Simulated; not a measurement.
# Direct or indirect: AgI (P6_3mc)

Space group P6_3mc (No. 186). a = 4.590 Å, b = 4.590 Å, c = 7.520 Å, α = 90.00°, β = 90.00°, γ = 120.00°
| atom | site | symmetry | x | y | z |
| --- | --- | --- | --- | --- | --- |
| I | 2b | 3m. | 0.3333 | 0.6667 | 0.5000 |
| Ag | 2b | 3m. | 0.3333 | 0.6667 | 0.1300 |

Method: PBE, independent particles, without spin-orbit coupling, line width 0.15 eV (Gaussian). The band structure gives a fundamental gap of 1.38 eV. The spectrum of vertical transitions near the edge:

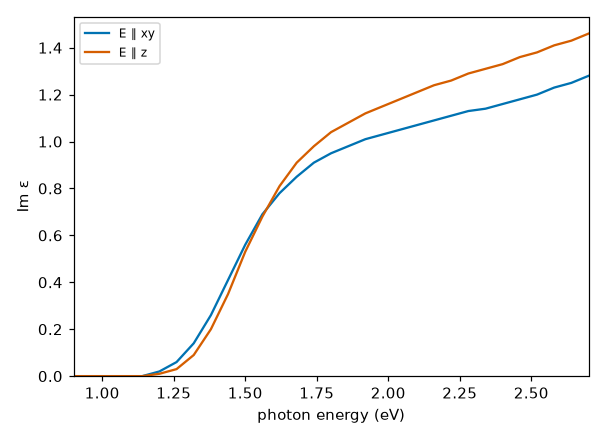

Is the gap direct or indirect, and about where do vertical transitions set in?

Direct: the band path has its least direct gap at the fundamental one, 1.38 eV, and the curves rise from there. Lines are broadened by 0.15 eV, which spreads the edge.

Measured cost of the runs behind these results (PBE, AgI, 4 atoms, k-mesh 6×6×3, cutoff 420 eV), all on 4 threads of Intel Xeon Platinum 8488C (Sapphire Rapids), shared host:

| run | dense mesh | wall time |
| --- | --- | --- |
| SCF and bands | – | 4.8 s |
| SCF and optical response | 9×9×4 | 86 s |
